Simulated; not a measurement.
**Run report: C3H7AlCl2, molecular dynamics (part 1 of 3)**

- system: C3H7AlCl2
- method: RKS PBE-d3bj/6-31G*

The geometry comes from this level: PBE0-D4/def2-TZVP. Figures and captions count atoms from 1; the log counts them from 0 in places.

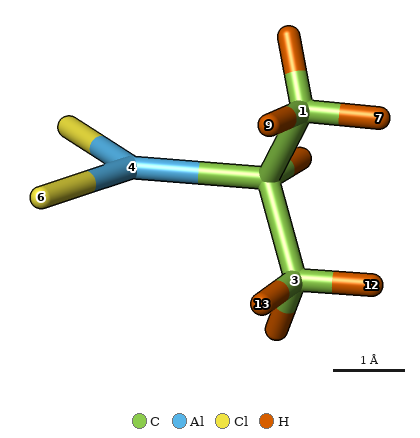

**Figure 1.** The starting structure (stick view, seen at a tilt; atoms are numbered from 1 in the order of the input). Sticks mark near contacts. Bond lengths as drawn: Al–C 1.95 Å, Al–Cl 2.09 Å, C–C 1.53 Å and C–H 1.09 to 1.10 Å.

## The input
```yaml
crystal:
  periodic: [false, false, false]
  atoms:
    - {symbol: C, position_ang: [0.153709, 1.060474, -1.017675]}
    - {symbol: C, position_ang: [-0.291934, -0.210396, -0.291561]}
    - {symbol: C, position_ang: [0.876796, -1.186143, -0.138147]}
    - {symbol: Al, position_ang: [-1.074492, 0.215037, 1.444059]}
    - {symbol: Cl, position_ang: [-3.048290, -0.247041, 1.961921]}
    - {symbol: Cl, position_ang: [0.081678, 1.177633, 2.900949]}
    - {symbol: H, position_ang: [0.607588, 0.811784, -1.984030]}
    - {symbol: H, position_ang: [-0.676248, 1.744659, -1.215711]}
    - {symbol: H, position_ang: [0.904782, 1.609680, -0.442029]}
    - {symbol: H, position_ang: [-1.079294, -0.695023, -0.881253]}
    - {symbol: H, position_ang: [0.573882, -2.138900, 0.305371]}
    - {symbol: H, position_ang: [1.321776, -1.409301, -1.114817]}
    - {symbol: H, position_ang: [1.670446, -0.767263, 0.487823]}
basis:
  gaussian: {orbitals: "6-31G*"}
hamiltonian: {xc: {name: PBE}, dispersion: d3bj}
md: {timestep: 1 fs, n_steps: 50, ensemble: nvt_nose_hoover, temperature: 500, initial_velocities: maxwell_boltzmann, seed: 623}
```

Run as:
```bash
dft run in.yaml --threads 4 --pin off --events-out ev --progress --plain --max-ram 11315MiB
```

## Log
```
Functional definition: PBE
  name "PBE"
  cite "Perdew, Burke & Ernzerhof, Phys. Rev. Lett. 77, 3865 (1996) doi:10.1103/PhysRevLett.77.3865"
  parent pbe
  parameter kappa = 0.804
  parameter beta = 0.06672455060314922
  exchange = pbe_x(kappa = kappa, mu = beta*pi^2/3)
  correlation = pbe_c(beta = beta)
1467 factors; their error is unknown
mean field evaluation 1: about -34840.3114 eV, gradient 6.6e1 eV
mean field evaluation 2: about -34806.7695 eV, gradient 1.3e2 eV
mean field evaluation 4: about -34851.3118 eV, gradient 9.9e0 eV
mean field evaluation 8: about -34851.4819 eV, gradient 3.6e-1 eV
mean field evaluation 16: about -34851.4822 eV, gradient 5.9e-5 eV
mean field -34851.48216741 eV, -1280.7683464694 hartree, gradient 5.8e-5 eV, S^2 0.000000; 0 other end points of the search recorded, 0 dependent functions left out
the calculation of the forces begins
reference -34851.48220621 eV, -1280.7683478951 hartree; 36, 36 occupied and 80, 80 virtual orbitals, 1467 factors
md step     0: t =     0.00 fs  T =   500.0 K  F+E_penalty+E_count = -34851.81951643 eV  E_kin = 0.710930 eV  conserved = -34851.10858644 eV  (27 SCF iters)
these checks for a lower state are left out or cut short: starts, cluster_reference, orbital_swaps, neighbouring_geometries, increment
1467 factors; their error is unknown
mean field -34851.37899512 eV, -1280.7645549575 hartree, gradient 8.4e-6 eV, S^2 0.000000; 0 other end points of the search recorded, 0 dependent functions left out
the calculation of the forces begins
reference -34851.37903392 eV, -1280.7645563834 hartree; 36, 36 occupied and 80, 80 virtual orbitals, 1467 factors
md step     1: t =     1.00 fs  T =   432.5 K  F+E_penalty+E_count = -34851.71661185 eV  E_kin = 0.615001 eV  conserved = -34851.10161320 eV  (30 SCF iters, 3 dispersion substeps)
[... from here on the SCF iterations and repeated set-up lines of each step are left out, up to the last step ...]
md step     2: t =     2.00 fs  T =   344.7 K  F+E_penalty+E_count = -34851.58317663 eV  E_kin = 0.490139 eV  conserved = -34851.09305620 eV  (30 SCF iters, 3 dispersion substeps)
md step     3: t =     3.00 fs  T =   311.3 K  F+E_penalty+E_count = -34851.53894425 eV  E_kin = 0.442684 eV  conserved = -34851.09632073 eV  (29 SCF iters, 3 dispersion substeps)
md step     4: t =     4.00 fs  T =   308.6 K  F+E_penalty+E_count = -34851.54227492 eV  E_kin = 0.438752 eV  conserved = -34851.10365599 eV  (29 SCF iters, 3 dispersion substeps)
md step     5: t =     5.00 fs  T =   270.7 K  F+E_penalty+E_count = -34851.48778360 eV  E_kin = 0.384894 eV  conserved = -34851.10312219 eV  (29 SCF iters, 3 dispersion substeps)
md step     6: t =     6.00 fs  T =   195.2 K  F+E_penalty+E_count = -34851.37458725 eV  E_kin = 0.277532 eV  conserved = -34851.09739826 eV  (29 SCF iters, 3 dispersion substeps)
md step     7: t =     7.00 fs  T =   134.4 K  F+E_penalty+E_count = -34851.28369443 eV  E_kin = 0.191123 eV  conserved = -34851.09302001 eV  (30 SCF iters, 3 dispersion substeps)
md step     8: t =     8.00 fs  T =   133.4 K  F+E_penalty+E_count = -34851.28205586 eV  E_kin = 0.189738 eV  conserved = -34851.09288090 eV  (30 SCF iters, 3 dispersion substeps)
md step     9: t =     9.00 fs  T =   193.8 K  F+E_penalty+E_count = -34851.37195639 eV  E_kin = 0.275579 eV  conserved = -34851.09711546 eV  (30 SCF iters, 3 dispersion substeps)
md step    10: t =    10.00 fs  T =   270.7 K  F+E_penalty+E_count = -34851.48751194 eV  E_kin = 0.384924 eV  conserved = -34851.10361449 eV  (30 SCF iters, 3 dispersion substeps)
md step    11: t =    11.00 fs  T =   300.7 K  F+E_penalty+E_count = -34851.53270310 eV  E_kin = 0.427510 eV  conserved = -34851.10661123 eV  (30 SCF iters, 3 dispersion substeps)
md step    12: t =    12.00 fs  T =   262.0 K  F+E_penalty+E_count = -34851.47120690 eV  E_kin = 0.372481 eV  conserved = -34851.10056267 eV  (30 SCF iters, 3 dispersion substeps)
md step    13: t =    13.00 fs  T =   214.5 K  F+E_penalty+E_count = -34851.39543952 eV  E_kin = 0.305022 eV  conserved = -34851.09264159 eV  (30 SCF iters, 3 dispersion substeps)
md step    14: t =    14.00 fs  T =   226.6 K  F+E_penalty+E_count = -34851.41559198 eV  E_kin = 0.322233 eV  conserved = -34851.09597781 eV  (30 SCF iters, 3 dispersion substeps)
md step    15: t =    15.00 fs  T =   272.1 K  F+E_penalty+E_count = -34851.48744214 eV  E_kin = 0.386818 eV  conserved = -34851.10372753 eV  (30 SCF iters, 3 dispersion substeps)
md step    16: t =    16.00 fs  T =   280.6 K  F+E_penalty+E_count = -34851.49918725 eV  E_kin = 0.398987 eV  conserved = -34851.10387897 eV  (31 SCF iters, 3 dispersion substeps)
md step    17: t =    17.00 fs  T =   243.2 K  F+E_penalty+E_count = -34851.43997390 eV  E_kin = 0.345734 eV  conserved = -34851.09849606 eV  (30 SCF iters, 3 dispersion substeps)
md step    18: t =    18.00 fs  T =   208.4 K  F+E_penalty+E_count = -34851.38554745 eV  E_kin = 0.296313 eV  conserved = -34851.09402236 eV  (50 SCF iters, 3 dispersion substeps)
md step    19: t =    19.00 fs  T =   222.1 K  F+E_penalty+E_count = -34851.40410155 eV  E_kin = 0.315812 eV  conserved = -34851.09362214 eV  (30 SCF iters, 3 dispersion substeps)
md step    20: t =    20.00 fs  T =   288.3 K  F+E_penalty+E_count = -34851.50167250 eV  E_kin = 0.409921 eV  conserved = -34851.09776999 eV  (30 SCF iters, 3 dispersion substeps)
md step    21: t =    21.00 fs  T =   362.9 K  F+E_penalty+E_count = -34851.61351882 eV  E_kin = 0.515957 eV  conserved = -34851.10449643 eV  (30 SCF iters, 3 dispersion substeps)
md step    22: t =    22.00 fs  T =   380.3 K  F+E_penalty+E_count = -34851.64045355 eV  E_kin = 0.540736 eV  conserved = -34851.10772867 eV  (30 SCF iters, 3 dispersion substeps)
md step    23: t =    23.00 fs  T =   317.6 K  F+E_penalty+E_count = -34851.54380751 eV  E_kin = 0.451535 eV  conserved = -34851.10132156 eV  (30 SCF iters, 3 dispersion substeps)
md step    24: t =    24.00 fs  T =   239.6 K  F+E_penalty+E_count = -34851.42314564 eV  E_kin = 0.340687 eV  conserved = -34851.09236699 eV  (30 SCF iters, 3 dispersion substeps)
md step    25: t =    25.00 fs  T =   225.5 K  F+E_penalty+E_count = -34851.40494702 eV  E_kin = 0.320636 eV  conserved = -34851.09497184 eV  (30 SCF iters, 3 dispersion substeps)
md step    26: t =    26.00 fs  T =   256.0 K  F+E_penalty+E_count = -34851.45554189 eV  E_kin = 0.364050 eV  conserved = -34851.10297158 eV  (30 SCF iters, 3 dispersion substeps)
md step    27: t =    27.00 fs  T =   258.4 K  F+E_penalty+E_count = -34851.45862595 eV  E_kin = 0.367354 eV  conserved = -34851.10366419 eV  (30 SCF iters, 3 dispersion substeps)
md step    28: t =    28.00 fs  T =   217.3 K  F+E_penalty+E_count = -34851.39398646 eV  E_kin = 0.308927 eV  conserved = -34851.09832905 eV  (30 SCF iters, 3 dispersion substeps)
md step    29: t =    29.00 fs  T =   180.1 K  F+E_penalty+E_count = -34851.33544296 eV  E_kin = 0.256051 eV  conserved = -34851.09342837 eV  (30 SCF iters, 3 dispersion substeps)
md step    30: t =    30.00 fs  T =   196.5 K  F+E_penalty+E_count = -34851.35720737 eV  E_kin = 0.279458 eV  conserved = -34851.09255015 eV  (30 SCF iters, 3 dispersion substeps)
md step    31: t =    31.00 fs  T =   275.5 K  F+E_penalty+E_count = -34851.47255474 eV  E_kin = 0.391774 eV  conserved = -34851.09658091 eV  (30 SCF iters, 3 dispersion substeps)
md step    32: t =    32.00 fs  T =   374.0 K  F+E_penalty+E_count = -34851.61826423 eV  E_kin = 0.531738 eV  conserved = -34851.10374604 eV  (30 SCF iters, 3 dispersion substeps)
md step    33: t =    33.00 fs  T =   420.7 K  F+E_penalty+E_count = -34851.68722356 eV  E_kin = 0.598175 eV  conserved = -34851.10803844 eV  (30 SCF iters, 3 dispersion substeps)
md step    34: t =    34.00 fs  T =   380.5 K  F+E_penalty+E_count = -34851.62297166 eV  E_kin = 0.540961 eV  conserved = -34851.10280936 eV  (30 SCF iters, 3 dispersion substeps)
md step    35: t =    35.00 fs  T =   306.6 K  F+E_penalty+E_count = -34851.50717306 eV  E_kin = 0.435900 eV  conserved = -34851.09365048 eV  (30 SCF iters, 3 dispersion substeps)
md step    36: t =    36.00 fs  T =   279.4 K  F+E_penalty+E_count = -34851.46861435 eV  E_kin = 0.397246 eV  conserved = -34851.09512738 eV  (30 SCF iters, 3 dispersion substeps)
md step    37: t =    37.00 fs  T =   289.2 K  F+E_penalty+E_count = -34851.48909467 eV  E_kin = 0.411144 eV  conserved = -34851.10308875 eV  (30 SCF iters, 3 dispersion substeps)
md step    38: t =    38.00 fs  T =   265.1 K  F+E_penalty+E_count = -34851.45462733 eV  E_kin = 0.376933 eV  conserved = -34851.10421454 eV  (30 SCF iters, 3 dispersion substeps)
md step    39: t =    39.00 fs  T =   188.8 K  F+E_penalty+E_count = -34851.33953016 eV  E_kin = 0.268427 eV  conserved = -34851.09878813 eV  (30 SCF iters, 3 dispersion substeps)
md step    40: t =    40.00 fs  T =   108.1 K  F+E_penalty+E_count = -34851.21856354 eV  E_kin = 0.153667 eV  conserved = -34851.09336988 eV  (30 SCF iters, 3 dispersion substeps)
md step    41: t =    41.00 fs  T =    78.0 K  F+E_penalty+E_count = -34851.17370239 eV  E_kin = 0.110931 eV  conserved = -34851.09176125 eV  (31 SCF iters, 3 dispersion substeps)
md step    42: t =    42.00 fs  T =   115.8 K  F+E_penalty+E_count = -34851.22996466 eV  E_kin = 0.164599 eV  conserved = -34851.09491999 eV  (31 SCF iters, 3 dispersion substeps)
md step    43: t =    43.00 fs  T =   187.9 K  F+E_penalty+E_count = -34851.33810545 eV  E_kin = 0.267205 eV  conserved = -34851.10137462 eV  (30 SCF iters, 3 dispersion substeps)
md step    44: t =    44.00 fs  T =   230.9 K  F+E_penalty+E_count = -34851.40215848 eV  E_kin = 0.328336 eV  conserved = -34851.10560338 eV  (30 SCF iters, 3 dispersion substeps)
md step    45: t =    45.00 fs  T =   210.4 K  F+E_penalty+E_count = -34851.36696634 eV  E_kin = 0.299179 eV  conserved = -34851.10098277 eV  (30 SCF iters, 3 dispersion substeps)
md step    46: t =    46.00 fs  T =   174.2 K  F+E_penalty+E_count = -34851.30565518 eV  E_kin = 0.247642 eV  conserved = -34851.09247589 eV  (30 SCF iters, 3 dispersion substeps)
md step    47: t =    47.00 fs  T =   196.1 K  F+E_penalty+E_count = -34851.33745661 eV  E_kin = 0.278851 eV  conserved = -34851.09432482 eV  (30 SCF iters, 3 dispersion substeps)
md step    48: t =    48.00 fs  T =   262.0 K  F+E_penalty+E_count = -34851.43803146 eV  E_kin = 0.372584 eV  conserved = -34851.10276633 eV  (31 SCF iters, 3 dispersion substeps)
md step    49: t =    49.00 fs  T =   296.0 K  F+E_penalty+E_count = -34851.48596399 eV  E_kin = 0.420809 eV  conserved = -34851.10446298 eV  (30 SCF iters, 3 dispersion substeps)
these checks for a lower state are left out or cut short: starts, cluster_reference, orbital_swaps, neighbouring_geometries, increment
1467 factors; their error is unknown
mean field -34851.11948284 eV, -1280.7550180572 hartree, gradient 9.9e-6 eV, S^2 0.000000; 0 other end points of the search recorded, 0 dependent functions left out
the calculation of the forces begins
reference -34851.11952203 eV, -1280.7550194975 hartree; 36, 36 occupied and 80, 80 virtual orbitals, 1467 factors
1467 factors; their error is unknown
mean field evaluation 416: about -34851.1195 eV, gradient 5.4e-4 eV
mean field -34851.11948284 eV, -1280.7550180572 hartree, gradient 1.0e-5 eV, S^2 0.000000; 1 other end points of the search recorded, 0 dependent functions left out
the calculation of the forces begins
reference -34851.11952203 eV, -1280.7550194975 hartree; 36, 36 occupied and 80, 80 virtual orbitals, 1467 factors
md step    50: t =    50.00 fs  T =   273.5 K  F+E_penalty+E_count = -34851.44682236 eV  E_kin = 0.388816 eV  conserved = -34851.09938150 eV  (48 SCF iters, 3 dispersion substeps)
```

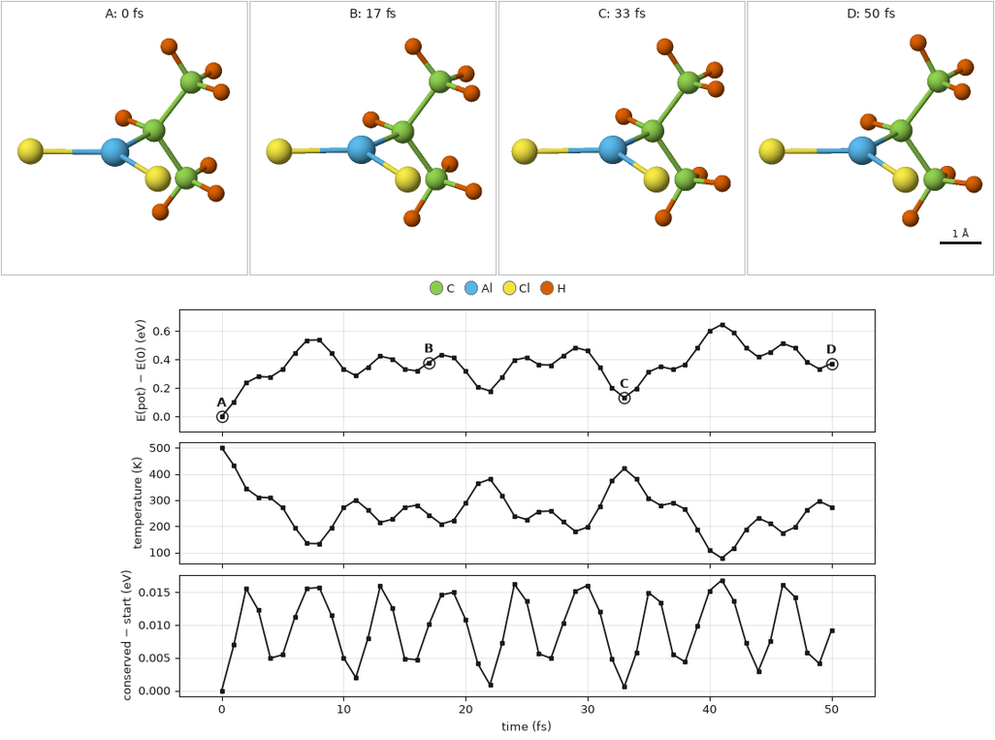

**Figure 2.** Frames of the molecular dynamics (ball-and-stick, seen at a tilt) above the curves, on which the letters mark them. The trajectory kept here has 51 frames over 50 fs. The temperature starts at 500 K, ranges from 78 to 500 K and averages 240 K over the second half. The potential energy ends 0.373 eV above its first value. The conserved quantity stays within 0.017 eV. After an unweighted best fit of the last frame on the first, the root-mean-square displacement is 0.18 Å, and H13 has moved furthest (0.34 Å).

```
Total energy: -34851.44686156 eV, -1280.7670490030 hartree
Atom 0 at     0.173856     1.081780    -1.047737 Å, force    -0.372039     0.661019    -0.241731 eV/Å
Atom 1 at    -0.260659    -0.247309    -0.345261 Å, force    -0.487201     0.290789     0.103060 eV/Å
Atom 2 at     0.948416    -1.178806    -0.116825 Å, force     0.571488    -0.589662     0.268513 eV/Å
Atom 3 at    -1.059581     0.267202     1.426628 Å, force    -1.157739    -0.785995    -0.230147 eV/Å
Atom 4 at    -3.154544    -0.275228     1.993578 Å, force     1.231457     0.369061    -0.330761 eV/Å
Atom 5 at     0.126392     1.166816     2.903516 Å, force     0.128464     0.194859     0.226223 eV/Å
Atom 6 at     0.715094     0.939985    -2.034579 Å, force    -0.105229    -0.060613     0.936937 eV/Å
Atom 7 at    -0.637167     1.833398    -1.291080 Å, force     0.035161    -0.940201     0.151727 eV/Å
Atom 8 at     0.777525     1.675333    -0.316746 Å, force     0.391068    -0.387894    -0.561926 eV/Å
Atom 9 at    -1.061709    -0.824707    -0.882635 Å, force     0.412749     0.505344     0.039558 eV/Å
Atom 10 at     0.720142    -2.098490     0.518716 Å, force     0.277683     1.190323     0.066974 eV/Å
Atom 11 at     1.232617    -1.700341    -1.046308 Å, force     0.112759     0.371886    -0.482453 eV/Å
Atom 12 at     1.875470    -0.595605     0.214958 Å, force    -1.038620    -0.818916     0.054026 eV/Å
Dipole moment:     0.347683    -0.046618    -0.530865 e Å
```

## Trajectory as extended XYZ (Å, eV, eV/Å), 35 of the 51 frames kept, from step=0 to step=50
```
13
Properties=species:S:1:pos:R:3:forces:R:3 step=0 time_fs=0.0 energy=-34851.81952 temperature=500.0
C     0.1537    1.0605   -1.0177   -0.0515   0.0147   0.0625
C    -0.2919   -0.2104   -0.2916    0.0046   0.0008  -0.0076
C     0.8768   -1.1861   -0.1381   -0.0489   0.0043   0.0691
Al   -1.0745    0.2150    1.4441    0.0810  -0.0387  -0.1582
Cl   -3.0483   -0.2470    1.9619   -0.4313  -0.0982   0.1170
Cl    0.0817    1.1776    2.9009    0.2371   0.2046   0.3141
H     0.6076    0.8118   -1.9840    0.1590  -0.0839  -0.3284
H    -0.6762    1.7447   -1.2157   -0.2755   0.2350  -0.0758
H     0.9048    1.6097   -0.4420    0.2549   0.1875   0.1753
H    -1.0793   -0.6950   -0.8813   -0.2635  -0.1545  -0.1779
H     0.5739   -2.1389    0.3054   -0.0943  -0.3270   0.1445
H     1.3218   -1.4093   -1.1148    0.1549  -0.0734  -0.3328
H     1.6704   -0.7673    0.4878    0.2736   0.1291   0.1980
13
Properties=species:S:1:pos:R:3:forces:R:3 step=1 time_fs=1.0 energy=-34851.71661 temperature=432.5
C     0.1548    1.0568   -1.0227   -0.0555   0.4547   0.8861
C    -0.2895   -0.2110   -0.2846    0.3781   0.3034   0.1561
C     0.8764   -1.1864   -0.1316   -0.3509   0.4305  -1.3540
Al   -1.0822    0.2142    1.4397    0.3095   0.1066   0.0054
Cl   -3.0459   -0.2468    1.9615   -0.5619  -0.1326   0.1431
Cl    0.0840    1.1779    2.9021    0.1495   0.1416   0.2196
H     0.6011    0.8410   -1.9838    0.4508  -0.2805  -0.6711
H    -0.6534    1.7645   -1.2095   -0.5463   0.1762  -0.1063
H     0.8796    1.6263   -0.4141    0.2342  -0.0823  -0.0998
H    -1.0626   -0.7028   -0.8486   -0.7904  -0.4274  -0.6129
H     0.5941   -2.1249    0.2786   -0.4338  -1.2488   0.7653
H     1.3016   -1.4207   -1.1207    0.1005   0.0378  -0.2510
H     1.6659   -0.7670    0.4411    1.1162   0.5210   0.9196
```

Run time: the run behind this (13 atoms in its input) took 83 s (wall time) on 4 threads of Arm Neoverse V2. The host was shared, and the program was a development build.
